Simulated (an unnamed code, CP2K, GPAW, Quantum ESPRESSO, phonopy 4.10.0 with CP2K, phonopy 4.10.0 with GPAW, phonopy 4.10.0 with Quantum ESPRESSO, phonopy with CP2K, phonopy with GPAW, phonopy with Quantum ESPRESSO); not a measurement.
# C (Diamond): phonons from several programs, part 2 of 3

Aim: the phonons of C (Diamond) from the forces of several programs and bases.

unnamed code; DFT LDA, scalar-relativistic, plane waves, PAW (first level; the others are named where they enter).

So far. Step 5 (Tight relaxation): The pressure is down to 0.008 GPa, small enough for phonons. Step 6 (Linear response in the unnamed code): The lowest mode on the 2×2×2 mesh, acoustic ones at Γ apart, lies at 551 cm⁻¹.

## 7. Relaxing the cell, Quantum ESPRESSO LDA

A level has its own equilibrium cell, which is sought here; levels that aren't relaxed below take the first one's cell. Plane waves with JTH PAW potentials: the basis doesn't move with the atoms and converges with the cutoff.

This step: DFT LDA, scalar-relativistic, plane waves, JTH PAW pseudopotentials (Quantum ESPRESSO 7.5).

relax.py

```python
import os
import numpy as np
from ase.io import read, write
from ase.calculators.espresso import Espresso, EspressoProfile
from ase.constraints import FixSymmetry
from ase.optimize import BFGS
from ase.filters import FrechetCellFilter

def calculator(label):
    return Espresso(profile=EspressoProfile(command='mpirun -n 4 pw.x -nk 4', pseudo_dir=os.path.abspath('pseudo')), directory=label,
                    pseudopotentials={'C': 'C.upf'}, kpts=(12, 12, 12),
                    input_data=dict(ecutwfc=68.0, ecutrho=340.0, occupations='smearing', smearing='gaussian', degauss=0.002, conv_thr=1e-10,
                                    mixing_beta=0.7, electron_maxstep=200, tprnfor=True, tstress=True))

atoms = read('POSCAR')
atoms.set_constraint(FixSymmetry(atoms, symprec=1e-3))
atoms.calc = calculator('relax')
opt = BFGS(FrechetCellFilter(atoms), trajectory='relax.traj')
if not opt.run(fmax=0.002, steps=80):
    raise RuntimeError('relaxation not converged')
print('cell', atoms.cell.cellpar().round(4), 'volume per atom', round(atoms.get_volume() / len(atoms), 4))
```

POSCAR

```
C 
 1.0000000000000000
    -1.7658712177463827   -0.0000000000000000    1.7658712177463827
    -0.0000000000000000    1.7658712177463827    1.7658712177463827
    -1.7658712177463827    1.7658712177463827   -0.0000000000000000
 C  
   2
Direct
  0.4999999999999999  0.4999999999999999  0.4999999999999999
  0.2500000000000000  0.2500000000000000  0.2499999999999999
```

Started as:

```bash
> python relax.py
```

The log of the run:

```text
[clock times left out]
Step          Energy          fmax
BFGS:    0     -484.992019        0.032464
BFGS:    1     -484.992055        0.021321
BFGS:    2     -484.992083        0.000056
cell [ 2.4956  2.4956  2.4956 60.     60.     60.    ] volume per atom 5.4954
```

Little changed from the start: no atom moved by 0.005 Å and no cell edge by 0.1 %.

Worked out from the results:

* volume per atom: 5.495 Å³

Its volume is 0.2 % below that of the first level. The cutoff is raised for this step, since the stress converges more slowly than the forces and a low one would shrink the cell.

## 8. Forces on displaced supercells, Quantum ESPRESSO LDA (own cell)

Moving one atom of a 2×2×2 supercell by 0.03 Å and reading all forces gives a row of force constants; symmetry keeps the number of cells small.

forces.py

```python
import os
import numpy as np
from ase.io import read, write
from ase.calculators.espresso import Espresso, EspressoProfile
from glob import glob

def calculator(label):
    return Espresso(profile=EspressoProfile(command='mpirun -n 4 pw.x -nk 4', pseudo_dir=os.path.abspath('pseudo')), directory=label,
                    pseudopotentials={'C': 'C.upf'}, kpts=(6, 6, 6),
                    input_data=dict(ecutwfc=50.0, ecutrho=250.0, occupations='smearing', smearing='gaussian', degauss=0.002, conv_thr=1e-10,
                                    mixing_beta=0.7, electron_maxstep=200, tprnfor=True, tstress=False))

forces = []
for name in sorted(glob('POSCAR-*')):
    atoms = read(name, format='vasp')
    atoms.calc = calculator(name.replace('POSCAR', 'disp'))
    forces.append(atoms.get_forces())
    print(name, 'energy', round(atoms.get_potential_energy(), 6), 'eV  largest force', round(float(abs(forces[-1]).max()), 5), 'eV/A', flush=True)
np.save('forces.npy', np.array(forces))
```

POSCAR

```
C 
 1.0000000000000000
    -1.7646785999999992    0.0000000000000000    1.7646785999999994
     0.0000000000000000    1.7646785999999992    1.7646785999999994
    -1.7646785999999992    1.7646785999999994    0.0000000000000000
 C  
   2
Direct
  0.4999999999999999  0.5000000000000001  0.5000000000000000
  0.2499999999999999  0.2500000000000001  0.2500000000000000
```

displace.py

```python
import phonopy
from phonopy.interface.calculator import read_crystal_structure, write_supercells_with_displacements

cell, info = read_crystal_structure('POSCAR', interface_mode='vasp')
ph = phonopy.Phonopy(cell, supercell_matrix=[2, 2, 2], primitive_matrix='P')
ph.generate_displacements(distance=0.03)
write_supercells_with_displacements('vasp', ph.supercell, ph.supercells_with_displacements)
ph.save('phonopy_disp.yaml')
print(len(ph.supercells_with_displacements), 'displaced supercells of', len(ph.supercell), 'atoms')
```

Started as:

```bash
> python displace.py
> python forces.py
```

The log of the run:

```text
POSCAR-001 energy -3879.854145 eV  largest force 0.99381 eV/A
```

Hardware: 4 MPI ranks.

The largest force component is 0.99 eV/Å. The forces are taken at 50 Ry, well under the cutoff of the relaxation, so they carry a larger basis error.

## 9. From forces to phonons, Quantum ESPRESSO LDA (own cell)

Forces over shifts give the constants, symmetry fills in the rest, and the drift of the forces is removed so that the acoustic modes vanish at Γ. Only wavevectors that fit the supercell are exact.

phonons.py

```python
import numpy as np
import phonopy

ph = phonopy.load('phonopy_disp.yaml', produce_fc=False, is_nac=False)
f = np.load('forces.npy')
ph.forces = f - f.mean(axis=1, keepdims=True)
ph.produce_force_constants()
ph.symmetrize_force_constants()
ph.run_mesh([2, 2, 2], is_gamma_center=True)
for q, w, x in zip(ph.mesh.qpoints, ph.mesh.weights, ph.mesh.frequencies):
    print('q', np.round(q, 4), 'weight', w, 'THz', np.round(x, 3))
ph.run_mesh([15, 15, 15], is_gamma_center=True)
ph.run_thermal_properties(temperatures=[100, 300], cutoff_frequency=0.05)
for t, F, S, C in zip(*ph.thermal_properties.thermal_properties):
    print(f'T {t:.0f} K  F {F:.3f} kJ/mol  S {S:.3f} J/K/mol  Cv {C:.3f} J/K/mol')
```

Started as:

```bash
> python phonons.py
```

The log of the run:

```text
q [0. 0. 0.] weight 1 THz [-0.     0.     0.    39.737 39.737 39.737]
q [-0.5  0.   0. ] weight 4 THz [16.512 16.512 32.382 36.987 36.987 37.952]
q [-0.5 -0.5  0. ] weight 3 THz [23.646 23.646 33.015 33.015 36.617 36.617]
T 100 K  F 35.410 kJ/mol  S 0.205 J/K/mol  Cv 0.681 J/K/mol
T 300 K  F 34.985 kJ/mol  S 5.260 J/K/mol  Cv 12.619 J/K/mol
```

Worked out from the results:

- highest optical zone-centre mode (no LO-TO term): 1325 cm⁻¹
- lowest optical zone-centre mode: 1325 cm⁻¹
- lowest mode on the q mesh (acoustic ones at the zone centre apart): 550.8 cm⁻¹

No LO-TO term; unit eigenvectors of the mass-weighted matrix. Modes at Γ:

| mode | frequency (cm⁻¹) | symmetry |
| --- | --- | --- |
| 1 | 0.0 | T1u |
| 2 | 0.0 | T1u |
| 3 | 0.0 | T1u |
| 4 | 1325.5 | T2g |
| 5 | 1325.5 | T2g |
| 6 | 1325.5 | T2g |

Frequencies (cm⁻¹) at each irreducible wavevector; negative means imaginary. Frequencies by wavevector:

| q (fractions) | star | mode 1 | mode 2 | mode 3 | mode 4 | mode 5 | mode 6 |
| --- | --- | --- | --- | --- | --- | --- | --- |
| 0 0 0 | 1 | 0 | 0 | 0 | 1325 | 1325 | 1325 |
| -0.5 0 0 | 4 | 550.8 | 550.8 | 1080 | 1234 | 1234 | 1266 |
| -0.5 -0.5 0 | 3 | 788.7 | 788.7 | 1101 | 1101 | 1221 | 1221 |

Phonopy, no LO-TO term. The phonon branches at the labelled points (cm⁻¹):

| point | branch 1 | branch 2 | branch 3 | branch 4 | branch 5 | branch 6 |
| --- | --- | --- | --- | --- | --- | --- |
| Γ | 0 | 0 | 0 | 1326 | 1326 | 1326 |
| X | 789 | 789 | 1101 | 1101 | 1221 | 1221 |
| U | 726 | 952 | 1061 | 1124 | 1142 | 1239 |
| jump to K | 726 | 952 | 1061 | 1124 | 1142 | 1239 |
| Γ | 0 | 0 | 0 | 1326 | 1326 | 1326 |
| L | 551 | 551 | 1080 | 1234 | 1234 | 1266 |
| W | 866 | 866 | 1100 | 1100 | 1177 | 1177 |
| X | 789 | 789 | 1101 | 1101 | 1221 | 1221 |

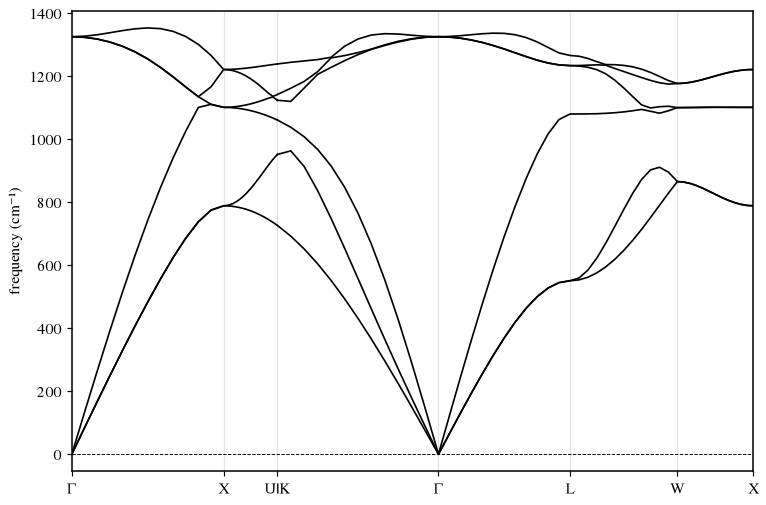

Phonon branches along the path.

The highest mode goes from 1351.2 cm⁻¹ in the first level to 1353.3 cm⁻¹, in a cell 0.2 % smaller, which alone would push it that way.

## 10. Side by side: unnamed-code LDA and Quantum ESPRESSO LDA JTH PAW 50 (own cell)

Modes are matched by rank at each shared wavevector, so modes of unlike symmetry can be paired where their order differs.

Numbers from this step:

| Property | Result |
| --- | --- |
| root-mean-square difference | 2.37 cm⁻¹ |
| largest difference | 3.94 cm⁻¹ |
| root-mean-square difference on the path | 2.2 cm⁻¹ |
| largest difference on the path | 4 cm⁻¹ |

The 12 of 15 modes that differ most. Frequencies side by side:

| q (reciprocal lattice) | mode | unnamed-code LDA (cm⁻¹) | Quantum ESPRESSO LDA JTH PAW 50 (own cell) (cm⁻¹) |
| --- | --- | --- | --- |
| 0 0 0 | 4 | 1323 | 1325 |
| 0 0 0 | 5 | 1323 | 1325 |
| 0 0 0 | 6 | 1323 | 1325 |
| 0 0 -0.5 | 3 | 1076 | 1080 |
| 0 0 -0.5 | 4 | 1231 | 1234 |
| 0 0 -0.5 | 5 | 1231 | 1234 |
| 0 0 -0.5 | 6 | 1265 | 1266 |
| 0 -0.5 -0.5 | 1 | 788.4 | 788.7 |
| 0 -0.5 -0.5 | 3 | 1097 | 1101 |
| 0 -0.5 -0.5 | 4 | 1097 | 1101 |
| 0 -0.5 -0.5 | 5 | 1219 | 1221 |
| 0 -0.5 -0.5 | 6 | 1219 | 1221 |

Lines: unnamed-code LDA. The phonon branches at the labelled points (cm⁻¹):

| point | branch 1 | branch 2 | branch 3 | branch 4 | branch 5 | branch 6 |
| --- | --- | --- | --- | --- | --- | --- |
| Γ | 0 | 0 | 0 | 1323 | 1323 | 1323 |
| X | 788 | 788 | 1097 | 1097 | 1220 | 1220 |
| U | 726 | 952 | 1058 | 1121 | 1138 | 1236 |
| K | 726 | 952 | 1058 | 1121 | 1138 | 1236 |
| Γ | 0 | 0 | 0 | 1323 | 1323 | 1323 |
| L | 551 | 551 | 1076 | 1231 | 1231 | 1266 |
| W | 865 | 865 | 1098 | 1098 | 1174 | 1174 |
| X | 788 | 788 | 1097 | 1097 | 1220 | 1220 |

The same for Quantum ESPRESSO LDA JTH PAW 50 (own cell):

(Unchanged from step 9.)

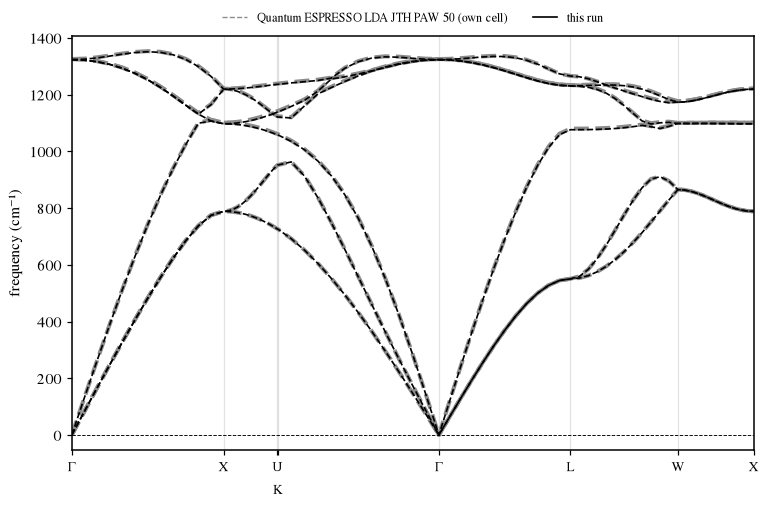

Phonon branches along the path; dashed: Quantum ESPRESSO LDA JTH PAW 50 (own cell).

Differences on the mesh leave out the acoustic modes at Γ and count each listed wavevector once.

The largest difference on the solved modes is 3.9 cm⁻¹, 0.29 % of the first level's highest frequency, between 1097 and 1101 cm⁻¹ as paired by rank.

## 11. Relaxing the cell, GPAW LDA

A level has its own equilibrium cell, which is sought here; levels that aren't relaxed below take the first one's cell. Plane waves don't move with the atoms and converge with the cutoff; the PAW setups add fixed atomic parts.

This step: DFT LDA, scalar-relativistic, plane waves, GPAW PAW setups (GPAW 26.7.0).

relax.py

```python
import os
import numpy as np
from ase.io import read, write
from gpaw import GPAW, PW, FermiDirac
from ase.constraints import FixSymmetry
from ase.optimize import BFGS
from ase.filters import FrechetCellFilter

def calculator(label):
    return GPAW(mode=PW(850), xc='LDA', kpts={'size': (12, 12, 12), 'gamma': True}, occupations=FermiDirac(0.01),
                convergence={'forces': 1e-4, 'density': 1e-7}, maxiter=200, txt=label + '.txt')

atoms = read('POSCAR')
atoms.set_constraint(FixSymmetry(atoms, symprec=1e-3))
atoms.calc = calculator('relax')
opt = BFGS(FrechetCellFilter(atoms), trajectory='relax.traj')
if not opt.run(fmax=0.002, steps=80):
    raise RuntimeError('relaxation not converged')
print('cell', atoms.cell.cellpar().round(4), 'volume per atom', round(atoms.get_volume() / len(atoms), 4))
```

POSCAR

```
C 
 1.0000000000000000
    -1.7658712177463827   -0.0000000000000000    1.7658712177463827
    -0.0000000000000000    1.7658712177463827    1.7658712177463827
    -1.7658712177463827    1.7658712177463827   -0.0000000000000000
 C  
   2
Direct
  0.4999999999999999  0.4999999999999999  0.4999999999999999
  0.2500000000000000  0.2500000000000000  0.2499999999999999
```

Started as:

```bash
> mpirun -n 4 gpaw python relax.py
```

The log of the run:

```text
[clock times left out]
Step          Energy          fmax
BFGS:    0      -20.295357        0.012091
BFGS:    1      -20.295362        0.007909
BFGS:    2      -20.295307        0.000006
cell [ 2.4967  2.4967  2.4967 60.     60.     60.    ] volume per atom 5.5024
cell [ 2.4967  2.4967  2.4967 60.     60.     60.    ] volume per atom 5.5024
cell [ 2.4967  2.4967  2.4967 60.     60.     60.    ] volume per atom 5.5024
cell [ 2.4967  2.4967  2.4967 60.     60.     60.    ] volume per atom 5.5024
```

Hardware: 4 MPI ranks.

Little changed from the start: no atom moved by 0.005 Å and no cell edge by 0.1 %.

Numbers from this step:

| Item | Value |
| --- | --- |
| volume per atom | 5.502 Å³ |

Its volume is 0.1 % below that of the first level. The cutoff is raised for this step, since the stress converges more slowly than the forces and a low one would shrink the cell.

## 12. Displaced cells, GPAW LDA (own cell)

forces.py

```python
import os
import numpy as np
from ase.io import read, write
from gpaw import GPAW, PW, FermiDirac
from glob import glob
from ase.parallel import parprint, world

def calculator(label):
    return GPAW(mode=PW(600), xc='LDA', kpts={'size': (6, 6, 6), 'gamma': True}, occupations=FermiDirac(0.01),
                convergence={'forces': 1e-4, 'density': 1e-7}, maxiter=200, txt=label + '.txt')

forces = []
for name in sorted(glob('POSCAR-*')):
    atoms = read(name, format='vasp')
    atoms.calc = calculator(name.replace('POSCAR', 'disp'))
    forces.append(atoms.get_forces())
    parprint(name, 'energy', round(atoms.get_potential_energy(), 6), 'eV  largest force', round(float(abs(forces[-1]).max()), 5), 'eV/A', flush=True)
if world.rank == 0:
    np.save('forces.npy', np.array(forces))
```

POSCAR

```
C 
 1.0000000000000000
    -1.7654302999999996    0.0000000000000000    1.7654302999999991
     0.0000000000000000    1.7654302999999991    1.7654302999999993
    -1.7654302999999996    1.7654302999999993    0.0000000000000000
 C  
   2
Direct
  0.4999999999999999  0.5000000000000001  0.5000000000000001
  0.2499999999999999  0.2500000000000001  0.2500000000000001
```

displace.py is that of step 8.

Started as:

```bash
> python displace.py
> mpirun -n 4 gpaw python forces.py
```

The log of the run:

```text
POSCAR-001 energy -162.164294 eV  largest force 0.99552 eV/A
```

Numbers from this step:

```yaml
net_force_left_over_by_displaced_cell: 0 eV/Å
```

The largest force component is 1.00 eV/Å. The forces are taken at 600 eV, well under the cutoff of the relaxation, so they carry a larger basis error.

## 13. From forces to phonons, GPAW LDA (own cell)

phonons.py is that of step 9.

Started as:

```bash
> python phonons.py
```

The log of the run:

```text
q [0. 0. 0.] weight 1 THz [-0.    -0.     0.    39.787 39.787 39.787]
q [-0.5  0.   0. ] weight 4 THz [16.495 16.495 32.425 37.034 37.034 37.976]
q [-0.5 -0.5  0. ] weight 3 THz [23.619 23.619 33.061 33.061 36.652 36.652]
T 100 K  F 35.435 kJ/mol  S 0.206 J/K/mol  Cv 0.683 J/K/mol
T 300 K  F 35.010 kJ/mol  S 5.261 J/K/mol  Cv 12.611 J/K/mol
```

Worked out from the results:

* highest optical zone-centre mode (no LO-TO term): 1327 cm⁻¹
* lowest optical zone-centre mode: 1327 cm⁻¹
* lowest mode on the q mesh (acoustic ones at the zone centre apart): 550.2 cm⁻¹

No LO-TO term; unit eigenvectors of the mass-weighted matrix. Modes at Γ:

| mode | frequency (cm⁻¹) | symmetry |
| --- | --- | --- |
| 1 | 0.0 | T1u |
| 2 | 0.0 | T1u |
| 3 | 0.0 | T1u |
| 4 | 1327.1 | T2g |
| 5 | 1327.1 | T2g |
| 6 | 1327.1 | T2g |

Frequencies (cm⁻¹) at each irreducible wavevector; negative means imaginary. Frequencies by wavevector:

| q (fractions) | star | mode 1 | mode 2 | mode 3 | mode 4 | mode 5 | mode 6 |
| --- | --- | --- | --- | --- | --- | --- | --- |
| 0 0 0 | 1 | 0 | 0 | 0 | 1327 | 1327 | 1327 |
| -0.5 0 0 | 4 | 550.2 | 550.2 | 1082 | 1235 | 1235 | 1267 |
| -0.5 -0.5 0 | 3 | 787.8 | 787.8 | 1103 | 1103 | 1223 | 1223 |

Phonopy, no LO-TO term. Phonon branches along the path, in cm⁻¹:

| point | branch 1 | branch 2 | branch 3 | branch 4 | branch 5 | branch 6 |
| --- | --- | --- | --- | --- | --- | --- |
| Γ | 0 | 0 | 0 | 1327 | 1327 | 1327 |
| X | 788 | 788 | 1103 | 1103 | 1223 | 1223 |
| U | 726 | 951 | 1062 | 1125 | 1144 | 1240 |
| jump to K | 726 | 951 | 1062 | 1125 | 1144 | 1240 |
| Γ | 0 | 0 | 0 | 1327 | 1327 | 1327 |
| L | 550 | 550 | 1082 | 1235 | 1235 | 1267 |
| W | 865 | 865 | 1101 | 1101 | 1179 | 1179 |
| X | 788 | 788 | 1103 | 1103 | 1223 | 1223 |

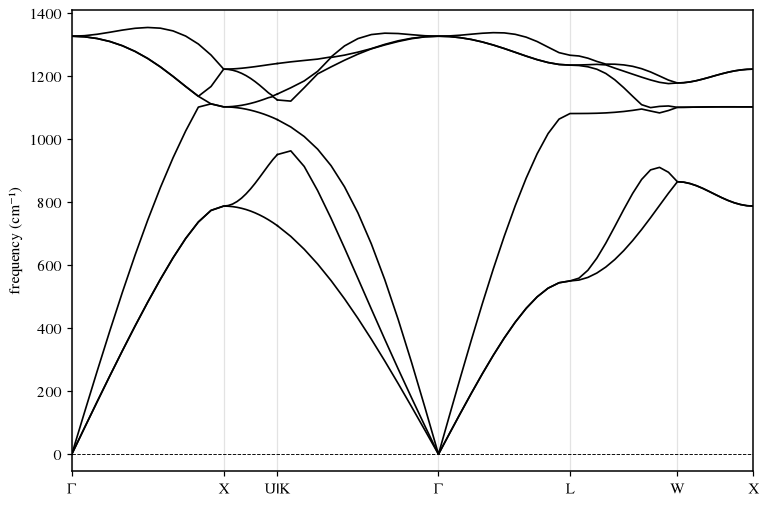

Phonon branches along the path.

The highest mode goes from 1351 cm⁻¹ in the first level to 1355 cm⁻¹, in a cell 0.1 % smaller, which alone would push it that way.

## 14. Side by side: unnamed-code LDA and GPAW LDA 600 (own cell)

Modes are paired by rank here, not by symmetry.

Numbers from this step:

```yaml
root_mean_square_difference: 3.58 cm⁻¹
largest_difference: 5.48 cm⁻¹
root_mean_square_difference_on_the_path: 3.2 cm⁻¹
largest_difference_on_the_path: 5.5 cm⁻¹
```

The 12 of 15 modes that differ most. Frequencies side by side:

| q (reciprocal lattice) | mode | unnamed-code LDA (cm⁻¹) | GPAW LDA 600 (own cell) (cm⁻¹) |
| --- | --- | --- | --- |
| 0 0 0 | 4 | 1323 | 1327 |
| 0 0 0 | 5 | 1323 | 1327 |
| 0 0 0 | 6 | 1323 | 1327 |
| 0 0 -0.5 | 3 | 1076 | 1082 |
| 0 0 -0.5 | 4 | 1231 | 1235 |
| 0 0 -0.5 | 5 | 1231 | 1235 |
| 0 0 -0.5 | 6 | 1265 | 1267 |
| 0 -0.5 -0.5 | 1 | 788.4 | 787.8 |
| 0 -0.5 -0.5 | 3 | 1097 | 1103 |
| 0 -0.5 -0.5 | 4 | 1097 | 1103 |
| 0 -0.5 -0.5 | 5 | 1219 | 1223 |
| 0 -0.5 -0.5 | 6 | 1219 | 1223 |

Lines: unnamed-code LDA. Phonon branches along the path, in cm⁻¹:

(Unchanged from step 10.)

The same for GPAW LDA 600 (own cell):

(Unchanged from step 13.)

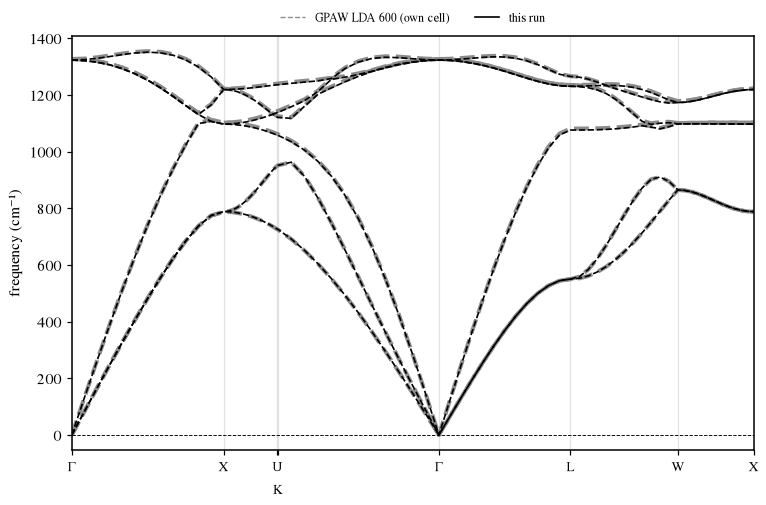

Phonon branches along the path; dashed: GPAW LDA 600 (own cell).

Differences on the mesh leave out the acoustic modes at Γ and count each listed wavevector once.

The largest difference on the solved modes is 5.5 cm⁻¹, 0.41 % of the first level's highest frequency, between 1097 and 1103 cm⁻¹ as paired by rank.

## 15. Displaced cells, CP2K LDA SZV-MOLOPT-SR-GTH

Gaussian orbitals (SZV-MOLOPT-SR-GTH) carry the states and a plane-wave grid the density; both limit the forces.

This step: DFT LDA, Gaussian and plane waves, SZV-MOLOPT-SR-GTH basis, GTH pseudopotentials (CP2K 2026.2).

forces.py

```python
import os
import numpy as np
from ase.io import read, write
from ase.units import Rydberg
from ase.calculators.cp2k import CP2K
from glob import glob

INP = '''&FORCE_EVAL
 &DFT
  &XC
   &XC_FUNCTIONAL PADE
   &END
  &END
  &MGRID
   REL_CUTOFF 60
  &END
  &QS
   EPS_DEFAULT 1E-12
  &END
  &KPOINTS
   SCHEME MONKHORST-PACK 2 2 2
   GAMMA_CENTERED T
  &END
  &SCF
   EPS_SCF 2E-8
   SCF_GUESS ATOMIC
   ADDED_MOS 32
   &DIAGONALIZATION
   &END
   &MIXING
    METHOD BROYDEN_MIXING
    ALPHA 0.2
    NBUFFER 10
   &END
   &SMEAR
    METHOD FERMI_DIRAC
    ELECTRONIC_TEMPERATURE 300
   &END
  &END
 &END
&END'''

def calculator(label):
    return CP2K(command='mpirun -n 4 cp2k.psmp -s', label=label, xc=None, basis_set='SZV-MOLOPT-SR-GTH', basis_set_file='BASIS_MOLOPT',
                potential_file='GTH_POTENTIALS', pseudo_potential='GTH-PADE', cutoff=800 * Rydberg, max_scf=200,
                stress_tensor=False, print_level='MEDIUM', inp=INP)

forces = []
for name in sorted(glob('POSCAR-*')):
    atoms = read(name, format='vasp')
    atoms.calc = calculator(name.replace('POSCAR', 'disp'))
    forces.append(atoms.get_forces())
    print(name, 'energy', round(atoms.get_potential_energy(), 6), 'eV  largest force', round(float(abs(forces[-1]).max()), 5), 'eV/A', flush=True)
    atoms.calc.close()
np.save('forces.npy', np.array(forces))
```

POSCAR

```
C 
 1.0000000000000000
    -1.7658712177463827   -0.0000000000000000    1.7658712177463827
    -0.0000000000000000    1.7658712177463827    1.7658712177463827
    -1.7658712177463827    1.7658712177463827   -0.0000000000000000
 C  
   2
Direct
  0.4999999999999999  0.4999999999999999  0.4999999999999999
  0.2500000000000000  0.2500000000000000  0.2499999999999999
```

displace.py is that of step 12.

Started as:

```bash
> python displace.py
> python forces.py
```

The log of the run:

```text
POSCAR-001 energy -2478.36734 eV  largest force 1.28813 eV/A
```

Worked out from the results:

```yaml
net_force_left_over_by_displaced_cell: 1.00e-5 eV/Å
```

The largest force component is 1.3 eV/Å.

## 16. Force constants by phonopy, CP2K LDA SZV-MOLOPT-SR-GTH

phonons.py is that of step 13.

Started as:

```bash
> python phonons.py
```

The log of the run:

```text
q [0. 0. 0.] weight 1 THz [ 0.     0.     0.    45.165 45.165 45.165]
q [-0.5  0.   0. ] weight 4 THz [18.529 18.529 37.102 42.299 42.452 42.452]
q [-0.5 -0.5  0. ] weight 3 THz [27.1   27.1   38.765 38.765 40.704 40.704]
T 100 K  F 40.297 kJ/mol  S 0.133 J/K/mol  Cv 0.447 J/K/mol
T 300 K  F 39.998 kJ/mol  S 3.840 J/K/mol  Cv 9.778 J/K/mol
```

Worked out from the results:

```
highest optical zone-centre mode (no LO-TO term)                   : 1507 cm⁻¹
lowest optical zone-centre mode                                    : 1507 cm⁻¹
lowest mode on the q mesh (acoustic ones at the zone centre apart) : 618.1 cm⁻¹
```

No LO-TO term; unit eigenvectors of the mass-weighted matrix. Modes at Γ:

| mode | frequency (cm⁻¹) | symmetry |
| --- | --- | --- |
| 1 | 0.0 | T1u |
| 2 | 0.0 | T1u |
| 3 | 0.0 | T1u |
| 4 | 1506.5 | T2g |
| 5 | 1506.5 | T2g |
| 6 | 1506.5 | T2g |

(Continued in part 3 of 3.)

[Host names and launcher messages were left out of these logs when they were recorded.]

[Logs are printed without paths, hosts, clocks, repeated set-up lines and the standing remarks that a program may print on its own settings, such as how far it seeks lower states.]

[Hosts, paths, dates, database ids (printed as entryN), source tags and the programs' standing remarks are cut or masked in the printed files.]
